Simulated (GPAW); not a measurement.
# Angle-resolved view of bilayer T-TiS2, part 2 of 4

Wanted: the bands by layer, the work function or ionisation potential, and valence spectra of bilayer T-TiS2.

GPAW 26.7.0; DFT, PBE, PAW datasets of GPAW, plane waves, scalar-relativistic.

So far. Step 2 (The crystal that the slab is cut from): The DOS rests on a finite mesh, so a small value at the Fermi level is uncertain.

## (3) Relaxing the atoms

System of this step: TiS2. The cell holds 6 atoms: 4 S and 2 Ti. Cell: a = 3.412 Å, b = 3.412 Å, c = 23.543 Å, α = 90.0°, β = 90.0°, γ = 120.0°. It derives from TiS2. How the cell was made: sheets cut from a layered crystal; 2 sheets. Regions: L1, 1 atom (1 S); L2, 1 atom (1 Ti); L3, 1 atom (1 S); rest, 3 atoms (2 S and 1 Ti). Vacuum lies along c.

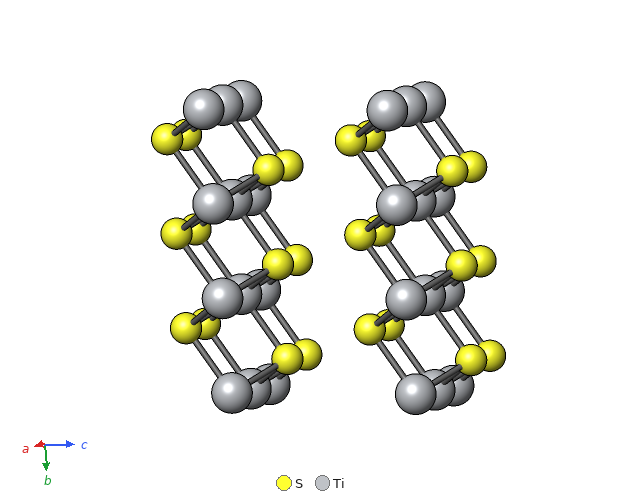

The cell of this step (sulfur yellow, titanium light grey). 2×3×1 cells are drawn. Some periodic images of atoms are drawn too.

The cut or typed positions aren't at rest, and spectra shift with geometry, so the relaxation comes first.

Input file run.py:

```python
import json
import numpy as np
from ase import Atoms
from ase.parallel import paropen
from gpaw import GPAW, PW, FermiDirac, Mixer, MixerDif, setup_paths
from ase.constraints import FixAtoms
from ase.optimize import BFGS
from ase.filters import FrechetCellFilter

atoms = Atoms(['S', 'Ti', 'S', 'S', 'Ti', 'S'],
              cell=[[3.412, 0.0, 0.0], [-1.706, 2.954879, 0.0], [0.0, 0.0, 23.5425]],
              scaled_positions=[[0.333333, 0.666667, 0.681427], [0.0, 0.0, 0.620951], [0.666667, 0.333333, 0.560476], [0.333333, 0.666667, 0.439524], [0.0, 0.0, 0.379049], [0.666667, 0.333333, 0.318573]],
              pbc=(True, True, True))
params = dict(mode=PW(420),
              xc='PBE',
              kpts={'size': (6, 6, 1), 'gamma': True},
              occupations=FermiDirac(0.02),
              nbands=-8,
              maxiter=200,
              txt='gs.txt',
              mixer=Mixer(0.05, 8, 80))
atoms.calc = calc = GPAW(**params)
opt = BFGS(FrechetCellFilter(atoms, mask=[1, 1, 0, 0, 0, 1]), trajectory='relax.traj', logfile='relax.log')
done = opt.run(fmax=0.03, steps=45)
atoms.get_potential_energy()
ef = calc.get_fermi_level()
nk, ns = len(calc.get_ibz_k_points()), calc.get_number_of_spins()
out = dict(free=atoms.get_potential_energy(force_consistent=True), ef=ef, nel=calc.get_number_of_electrons(), cell=atoms.cell[:], frac=atoms.get_scaled_positions(wrap=False),
           eig=[[calc.get_eigenvalues(k, s) for k in range(nk)] for s in range(ns)], forces=atoms.get_forces(apply_constraint=False), done=bool(done))
out['v'] = calc.get_electrostatic_potential().mean(axis=(0, 1))
with paropen('out.json', 'w') as f:
    json.dump(out, f, default=lambda a: a.tolist())
```

On the command line:

```bash
> OMP_NUM_THREADS=1 mpirun -n 4 gpaw python run.py > run.log
```

Numbers of over 12 decimals in the logs are rounded to 6 here.

Log:

```text
__  _  _
 | _ |_)|_||  |
 |__||  | ||/\| - 26.7.0

units:  Angstrom and eV
cores:  4
OpenMP: True

Versions:

Paths:

Git-hashes:

OMP_NUM_THREADS: 1

Environment variables:
  GPAW_CPUPY:          False
  GPAW_DEBUG:          False
  GPAW_MPI_BACKEND:    cgpaw
  GPAW_MPI_OPTIONS:    None
  GPAW_NO_C_EXTENSION: False
  GPAW_NO_GPU_MPI:     False
  GPAW_TRACE:          False
  GPAW_USE_GPUS:       False

Input parameters:
  mode=PW(ecut=420.0),
  kpts=MonkhorstPack(size=(6, 6, 1), gamma=True),
  maxiter=200,
  mixer=Pulay(name='pulay', nmaxold=8, beta=0.05, weight=80, sigma=0.015, g_ss=None),
  nbands=-8,
  occupations=Occupations(name='fermi-dirac', width=0.02, fixmagmom=False),
  xc=XC(name='PBE')

Diagonalizing LCAO Hamiltonian
Converting LCAO to pw mode

         S

       Ti
            S

         S

       Ti
            S

Atoms  # Å, Bohr magnetons
|   | symbol |         x |        y |         z |    initial magnetic moments |
|---|--------|-----------|----------|-----------|-----------------------------|
| 0 |      S | -0.000002 | 1.969920 | 16.042495 | ( 0.0000,  0.0000,  0.0000) |
| 1 |     Ti |  0.000000 | 0.000000 | 14.618739 | ( 0.0000,  0.0000,  0.0000) |
| 2 |      S |  1.706002 | 0.984959 | 13.195006 | ( 0.0000,  0.0000,  0.0000) |
| 3 |      S | -0.000002 | 1.969920 | 10.347494 | ( 0.0000,  0.0000,  0.0000) |
| 4 |     Ti |  0.000000 | 0.000000 |  8.923761 | ( 0.0000,  0.0000,  0.0000) |
| 5 |      S |  1.706002 | 0.984959 |  7.500005 | ( 0.0000,  0.0000,  0.0000) |

Unit cell  # Å
| periodic |         x |        y |         z |   lengths |     angles |
|----------|-----------|----------|-----------|-----------|------------|
|      yes |  3.412000 | 0.000000 |  0.000000 |  3.412000 |  90.000000 |
|      yes | -1.706000 | 2.954879 |  0.000000 |  3.412000 |  90.000000 |
|      yes |  0.000000 | 0.000000 | 23.542500 | 23.542500 | 119.999997 |

Number of symmetries: 2
Symmetry operations  # r_c * U_cc + t_c -> r_c
|   | kind |            matrix            |
|---|------|------------------------------|
| 0 |  E   |  1, 0, 0,  0, 1, 0,  0, 0, 1 |
| 1 |  i   | -1, 0, 0,  0,-1, 0,  0, 0,-1 |

BZ-sampling:
  Number of BZ points: 36
  Number of IBZ points: 20

  Monkhorst-Pack size: [6, 6, 1]
  Monkhorst-Pack shift: [0.083333, 0.083333, 0.0]

K-points  # in reciprocal-cell coordinates
|     |                                coordinates |     weight |
|-----|--------------------------------------------|------------|
|   0 | (  0.00000000,   0.00000000,   0.00000000) | 0.02777778 |
|   1 | (  0.00000000,   0.16666667,   0.00000000) | 0.05555556 |
|   2 | (  0.00000000,   0.33333333,   0.00000000) | 0.05555556 |
|   3 | (  0.00000000,   0.50000000,   0.00000000) | 0.02777778 |
|   4 | (  0.16666667,  -0.33333333,   0.00000000) | 0.05555556 |
|   5 | (  0.16666667,  -0.16666667,   0.00000000) | 0.05555556 |
|   6 | (  0.16666667,   0.00000000,   0.00000000) | 0.05555556 |
|   7 | (  0.16666667,   0.16666667,   0.00000000) | 0.05555556 |
|   8 | (  0.16666667,   0.33333333,   0.00000000) | 0.05555556 |
|   9 | (  0.16666667,   0.50000000,   0.00000000) | 0.05555556 |
| ... |                                            |            |
|  19 | (  0.50000000,   0.50000000,   0.00000000) | 0.02777778 |

Plane wave coefficients: 4658
Cutoff: 420.0 eV

Spin-components: 1 (collinear spins)
Bands:           32
Projectors:      32
Spin-degeneracy: 2
Datatype:        complex128

  Storage: CPU
  Wave functions: 47_503_360 bytes (11_875_840 per core)
  Projectors: 38_596_480 bytes (9_649_120 per core)

Parallelization:
  kpt:    4
  domain: 1
  band:   1

Density:
  Valence electrons: 48.0
  Components: 1
  Grid points: [ 18  18 112]
  Charge: 0.0  # |e|

Potential:
  Grid points: [ 18  18 112]

species:
  S:
    name:    Sulfur
    Z:       16.0
    valence: 6
    core:    10
    charge:  0.0  # [|e|]
    file:    S.PBE.gz
    compensation charges:
      type: gauss
      rc: 0.24  # [Å]
      lmax: 2
    cutoffs:
      filter: 1.77  # [Å]
      core: 1.66  # [Å]
    projectors
    | kind |    occ | energy [eV] | rcut [Å] |
    |------|--------|-------------|----------|
    |   3s |  2.000 |     -17.254 |    0.974 |
    |   3p |  4.000 |      -7.008 |    0.979 |
    |    s |        |       9.957 |    0.974 |
    |    p |        |      20.203 |    0.979 |
    |    d |        |       0.000 |    0.900 |

    Using partial waves for S as LCAO basis

  Ti:
    name:    Titanium
    Z:       22.0
    valence: 12
    core:    10
    charge:  0.0  # [|e|]
    file:    Ti.PBE.gz
    compensation charges:
      type: gauss
      rc: 0.38  # [Å]
      lmax: 2
    cutoffs:
      filter: 2.23  # [Å]
      core: 1.02  # [Å]
    projectors
    | kind |    occ | energy [eV] | rcut [Å] |
    |------|--------|-------------|----------|
    |   3s |  2.000 |     -62.623 |    1.270 |
    |   4s |  2.000 |      -4.466 |    1.270 |
    |   3p |  6.000 |     -38.862 |    1.058 |
    |   4p |  0.000 |      -1.466 |    1.058 |
    |   3d |  2.000 |      -4.258 |    1.058 |
    |    d |        |      22.953 |    1.058 |

    Using partial waves for Ti as LCAO basis

Reference energy: -89878.508154  # eV

eigensolver:
  PPCG
  Converge bands: occupied
  niter=2

density mixing:
  Pulay-Mixer
  Linear mixing parameters: 0.05
  Old densities: 8
  Fourier metric: weight=80, sigma=0.015

occupation numbers:
  Fermi-Dirac:
    width: 0.0200  # eV

poisson solver:
  ecut: 3360.0  # eV

xc functional:
  name: PBE with 2 nearest neighbor stencil

Initialization done in: 2.846 s

convergence criteria:
- Maximum [total energy] change in last 3 cyles: 0.0005 eV / valence electron
- Maximum integral of absolute [dens]ity change: 0.0001 electrons / valence electron
- Maximum integral of absolute [eigenst]ate change: 4e-08 eV^2 / valence electron
maximum number of iterations: 200

SCF iterations
|iter     |     time |      energy | eigst |  dens |
|---------|----------|-------------|-------|-------|
|iter:   1|       0s |  -38.974177 | +0.10 |       |
|iter:   2|       1s |  -38.442025 | -1.44 | -1.03 |
|iter:   3|       2s |  -37.496811 | -0.74 | -1.10 |
|iter:   4|       3s |  -37.549128 | -1.46 | -1.35 |
|iter:   5|       5s |  -37.335578 | -1.11 | -1.31 |
|iter:   6|       6s |  -37.297718 | -1.87 | -1.61 |
|iter:   7|       7s |  -37.309153 | -2.93 | -1.63 |
|iter:   8|       8s |  -37.302625c| -2.89 | -1.99 |
|iter:   9|       9s |  -37.299951c| -3.96 | -2.30 |
|iter:  10|      11s |  -37.298690c| -4.18 | -2.41 |
|iter:  11|      12s |  -37.298106c| -4.33 | -2.52 |
[...]
Stress computation time: 1.219  # s

Forces  # eV/Ang
|        x |        y |        z |
|----------|----------|----------|
| -0.00004 |  0.00003 |  0.05240 |  # S    0
| -0.00000 | -0.00001 |  0.00416 |  # Ti   1
|  0.00003 | -0.00002 | -0.03838 |  # S    2
| -0.00003 |  0.00002 |  0.03838 |  # S    3
|  0.00000 |  0.00001 | -0.00416 |  # Ti   4
|  0.00004 | -0.00003 | -0.05240 |  # S    5

Force computation time: 0.163  # s
Interpolating wave functions to new cell

         S

       Ti
            S

         S

       Ti
            S

Atoms  # Å, Bohr magnetons
|   | symbol |         x |         y |         z |    initial magnetic moments |
|---|--------|-----------|-----------|-----------|-----------------------------|
| 0 |      S | -0.000025 |  1.979388 | 16.502023 | ( 0.0000,  0.0000,  0.0000) |
| 1 |     Ti | -0.000002 | -0.000008 | 15.025141 | ( 0.0000,  0.0000,  0.0000) |
| 2 |      S |  1.714210 |  0.989675 | 13.572015 | ( 0.0000,  0.0000,  0.0000) |
| 3 |      S | -0.000029 |  1.979376 |  9.970485 | ( 0.0000,  0.0000,  0.0000) |
| 4 |     Ti |  0.000002 |  0.000008 |  8.517359 | ( 0.0000,  0.0000,  0.0000) |
| 5 |      S |  1.714205 |  0.989663 |  7.040477 | ( 0.0000,  0.0000,  0.0000) |

Unit cell  # Å
| periodic |         x |        y |         z |   lengths |     angles |
|----------|-----------|----------|-----------|-----------|------------|
|      yes |  3.428359 | 0.000002 |  0.000000 |  3.428359 |  90.000000 |
|      yes | -1.714178 | 2.969050 |  0.000000 |  3.428362 |  90.000000 |
|      yes |  0.000000 | 0.000000 | 23.542500 | 23.542500 | 119.999925 |

Number of symmetries: 2
Symmetry operations  # r_c * U_cc + t_c -> r_c
|   | kind |            matrix            |
|---|------|------------------------------|
| 0 |  E   |  1, 0, 0,  0, 1, 0,  0, 0, 1 |
| 1 |  i   | -1, 0, 0,  0,-1, 0,  0, 0,-1 |

BZ-sampling:
  Number of BZ points: 36
  Number of IBZ points: 20

  Monkhorst-Pack size: [6, 6, 1]
  Monkhorst-Pack shift: [0.083333, 0.083333, 0.0]

K-points  # in reciprocal-cell coordinates
|     |                                coordinates |     weight |
|-----|--------------------------------------------|------------|
[...]
|   3 | (  0.00000000,   0.50000000,   0.00000000) | 0.02777778 |
|   4 | (  0.16666667,  -0.33333333,   0.00000000) | 0.05555556 |
|   5 | (  0.16666667,  -0.16666667,   0.00000000) | 0.05555556 |
|   6 | (  0.16666667,   0.00000000,   0.00000000) | 0.05555556 |
|   7 | (  0.16666667,   0.16666667,   0.00000000) | 0.05555556 |
|   8 | (  0.16666667,   0.33333333,   0.00000000) | 0.05555556 |
|   9 | (  0.16666667,   0.50000000,   0.00000000) | 0.05555556 |
| ... |                                            |            |
|  19 | (  0.50000000,   0.50000000,   0.00000000) | 0.02777778 |

Plane wave coefficients: 4700
Cutoff: 420.0 eV

Spin-components: 1 (collinear spins)
Bands:           32
Projectors:      32
Spin-degeneracy: 2
Datatype:        complex128

  Storage: CPU
  Wave functions: 48_117_760 bytes (12_029_440 per core)
  Projectors: 39_095_680 bytes (9_773_920 per core)

Parallelization:
  kpt:    4
  domain: 1
  band:   1

Density:
  Valence electrons: 48.0
  Components: 1
  Grid points: [ 18  18 112]
  Charge: 0.0  # |e|

Potential:
  Grid points: [ 18  18 112]

species:
  S:
    name:    Sulfur
    Z:       16.0
    valence: 6
    core:    10
    charge:  0.0  # [|e|]
    file:    S.PBE.gz
    compensation charges:
      type: gauss
      rc: 0.24  # [Å]
      lmax: 2
    cutoffs:
      filter: 1.77  # [Å]
      core: 1.66  # [Å]
    projectors
    | kind |    occ | energy [eV] | rcut [Å] |
    |------|--------|-------------|----------|
    |   3s |  2.000 |     -17.254 |    0.974 |
    |   3p |  4.000 |      -7.008 |    0.979 |
    |    s |        |       9.957 |    0.974 |
    |    p |        |      20.203 |    0.979 |
    |    d |        |       0.000 |    0.900 |

    Using partial waves for S as LCAO basis

  Ti:
    name:    Titanium
    Z:       22.0
    valence: 12
    core:    10
    charge:  0.0  # [|e|]
    file:    Ti.PBE.gz
    compensation charges:
      type: gauss
      rc: 0.38  # [Å]
      lmax: 2
    cutoffs:
      filter: 2.23  # [Å]
      core: 1.02  # [Å]
    projectors
    | kind |    occ | energy [eV] | rcut [Å] |
    |------|--------|-------------|----------|
    |   3s |  2.000 |     -62.623 |    1.270 |
    |   4s |  2.000 |      -4.466 |    1.270 |
    |   3p |  6.000 |     -38.862 |    1.058 |
    |   4p |  0.000 |      -1.466 |    1.058 |
    |   3d |  2.000 |      -4.258 |    1.058 |
    |    d |        |      22.953 |    1.058 |

    Using partial waves for Ti as LCAO basis

Reference energy: -89878.508154  # eV

eigensolver:
  PPCG
  Converge bands: occupied
  niter=2

density mixing:
  Pulay-Mixer
  Linear mixing parameters: 0.05
  Old densities: 8
  Fourier metric: weight=80, sigma=0.015

occupation numbers:
  Fermi-Dirac:
    width: 0.0200  # eV

poisson solver:
  ecut: 3360.0  # eV

xc functional:
  name: PBE with 2 nearest neighbor stencil

Initialization done in: 0.447 s

convergence criteria:
- Maximum [total energy] change in last 3 cyles: 0.0005 eV / valence electron
- Maximum integral of absolute [dens]ity change: 0.0001 electrons / valence electron
- Maximum integral of absolute [eigenst]ate change: 4e-08 eV^2 / valence electron
maximum number of iterations: 200

SCF iterations
|iter     |     time |      energy | eigst |  dens |
|---------|----------|-------------|-------|-------|
|iter:   1|     298s | -377.767007 | +2.04 |       |
[...]
|iter:   7|     306s |  -47.122748 | +0.05 | -0.80 |
|iter:   8|     307s |  -45.127201 | -0.62 | -0.72 |
|iter:   9|     308s |  -40.531944 | -0.87 | -0.72 |
|iter:  10|     309s |  -37.684225 | -0.48 | -0.93 |
|iter:  11|     311s |  -37.345578 | -1.12 | -1.40 |
|iter:  12|     312s |  -37.596831 | -1.28 | -1.62 |
|iter:  13|     313s |  -37.295685 | -1.53 | -1.51 |
|iter:  14|     314s |  -37.290981 | -2.14 | -1.97 |
[...]
|iter:  19|     320s |  -37.279036c| -3.82 | -2.66 |
|iter:  20|     321s |  -37.278986c| -4.56 | -2.83 |
|iter:  21|     323s |  -37.278968c| -5.62 | -3.25 |
|iter:  22|     324s |  -37.278951c| -6.26 | -3.27 |
|iter:  23|     325s |  -37.278956c| -6.01 | -3.31 |
|iter:  24|     326s |  -37.278950c| -5.73 | -3.54 |
|iter:  25|     327s |  -37.278950c| -6.58 | -3.84 |
|iter:  26|     329s |  -37.278949c| -7.11 | -3.94 |
|iter:  27|     330s |  -37.278947c| -6.85 | -4.03c|
|iter:  28|     331s |  -37.278948c| -7.60c| -4.24c|

Converged in 28 steps
SCF loop duration: 34.441 s (1.230 s/step)
Energy contributions relative to reference atoms: (reference = -89878.508154)

Energy contributions:
  Kinetic:          29.007854
  Coulomb:         -36.428825
  Zero:              0.355567
  External:          0.000000
  Xc:              -30.210631
  Entropy:          -0.005825
  Spinorbit:         0.000000
  ----------------------------
  Free energy:     -37.281860
  Extrapolated:    -37.278948

dipole moment: (0.000001, 0.000001, 0.000009)  # |e|*Ang

Fermi level: -0.218
Eigenvalues  # (at kpt = [0.000, 0.000, 0.000])
| band index |      eig [eV] | occ [0-2] |
|------------|---------------|-----------|
[...]
|        ... |               |           |
[...]
|         24 |         0.239 |     0.000 |
|         25 |         0.239 |     0.000 |
|         26 |         0.240 |     0.000 |
|         27 |         0.240 |     0.000 |
|        ... |               |           |
|         31 |         3.153 |     0.000 |

No gap
No difference between direct/indirect transitions

Stress tensor  # eV/Ang^3
|         x |        y |         z |
|-----------|----------|-----------|
|  0.009733 | 0.000001 | -0.000003 |
|  0.000001 | 0.009734 |  0.000002 |
| -0.000003 | 0.000002 |  0.014367 |

Stress computation time: 1.224  # s

Forces  # eV/Ang
|        x |        y |        z |
|----------|----------|----------|
|  0.00014 | -0.
```

The job ended after 8.6 min (4 MPI ranks of Intel Xeon 6975P-C (Granite Rapids), shared host).

The steps of the relaxation (22 of 23):

```csv
step,energy less that of the first step (eV),largest force (eV/Å),volume (Å³)
1,0.0000,0.0971,237.36
2,-0.0002,0.0861,237.34
3,-0.0011,0.1396,237.22
4,-0.0017,0.1149,237.24
5,-0.0044,0.0676,237.33
6,-0.0087,0.1466,237.47
7,-0.0138,0.2674,237.77
8,-0.0176,0.2204,237.81
9,-0.0245,0.2786,238.52
10,-0.0292,0.1833,238.56
11,-0.0238,0.2497,238.37
13,-0.0319,0.0524,238.60
14,0.0188,0.5921,239.64
15,0.4077,1.8696,236.86
16,-0.0321,0.1112,238.84
17,-0.0338,0.0409,238.69
18,-0.0338,0.0215,238.57
19,-0.0337,0.0157,238.49
20,-0.0333,0.0408,238.13
21,-0.0328,0.0441,237.83
22,-0.0298,0.0392,236.20
23,-0.0308,0.0168,236.47
```

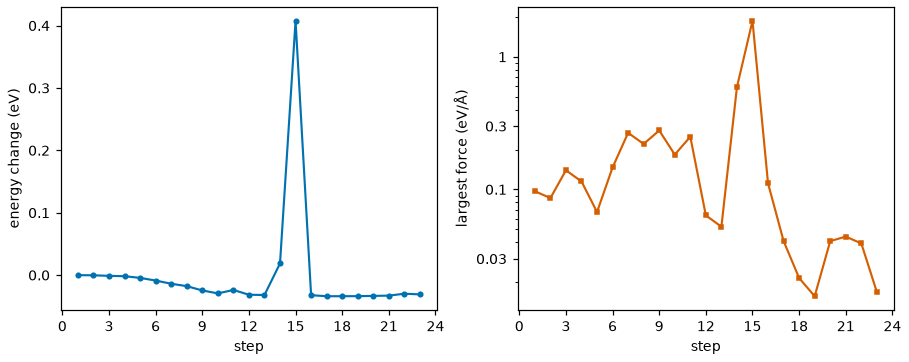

Energy and largest force along the relaxation.

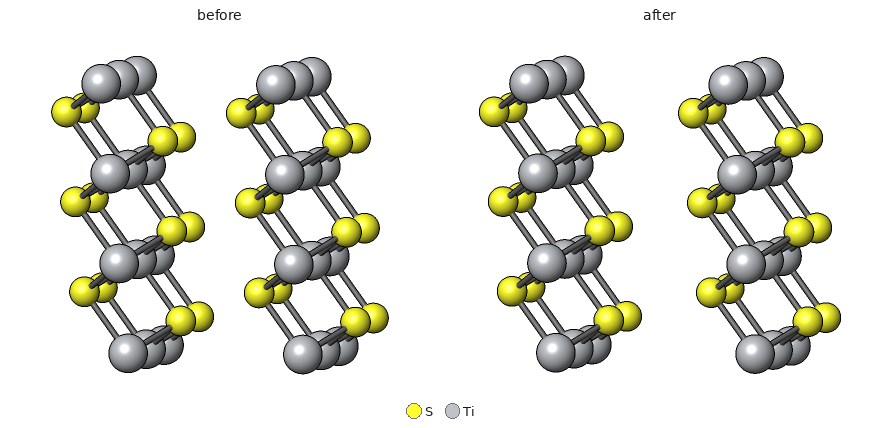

Before and after, at one scale.

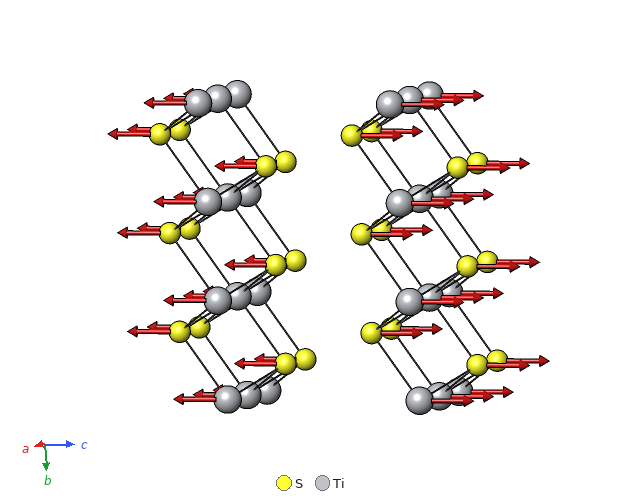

Displacements in the relaxation, exaggerated, measured against the changing cell; the longest in the cell stands for 0.40 Å. 2×3×1 cells are drawn. Some periodic images of atoms are drawn too.

```csv
cell as run,before,after,change
a (Å),3.412,3.406,-0.2 %
b (Å),3.412,3.406,-0.2 %
```

The atoms that moved most (Å, along periodic axes as changes of fractional coordinates times the final cell, across vacuum about the mean position):

```csv
atom,dx,dy,dz,length
S1,0.000,0.000,0.404,0.404
S6,0.000,0.000,-0.404,0.404
Ti5,0.000,0.000,-0.399,0.399
Ti2,0.000,0.000,0.399,0.399
S4,0.000,0.000,-0.393,0.393
S3,0.000,0.000,0.393,0.393
```

The relaxed structure:

```xyz
6
Lattice="3.4056 0.0000 0.0000 -1.7028 2.9494 0.0000 0.0000 0.0000 23.5425" Properties=species:S:1:pos:R:3
S     0.0000    1.9663   16.4461
Ti    0.0000    0.0000   15.0173
S     1.7028    0.9831   13.5878
S     0.0000    1.9662    9.9547
Ti    0.0000    0.0000    8.5252
S     1.7028    0.9831    7.0964
```

This step gave:

```
free energy               : -37.33 eV
Fermi energy              : -0.1073 eV
work function, upper face : 5.767 eV
work function, lower face : 5.767 eV
```

The relaxation ends with a reported largest force of 0.017 eV/Å.

(Continued in part 3 of 4.)

[Logs are printed without paths, hosts, clocks, repeated set-up lines and the standing remarks that a program may print on its own settings, such as how far it seeks lower states.]

[Hosts, paths, dates, database ids (printed as entryN), source tags and the programs' standing remarks are cut or masked in the printed files.]

[Maps of the electrostatic potential energy from the unnamed code leave out the sawtooth potential of an applied field or a dipole correction, so their vacuum need not be flat; work functions include it.]
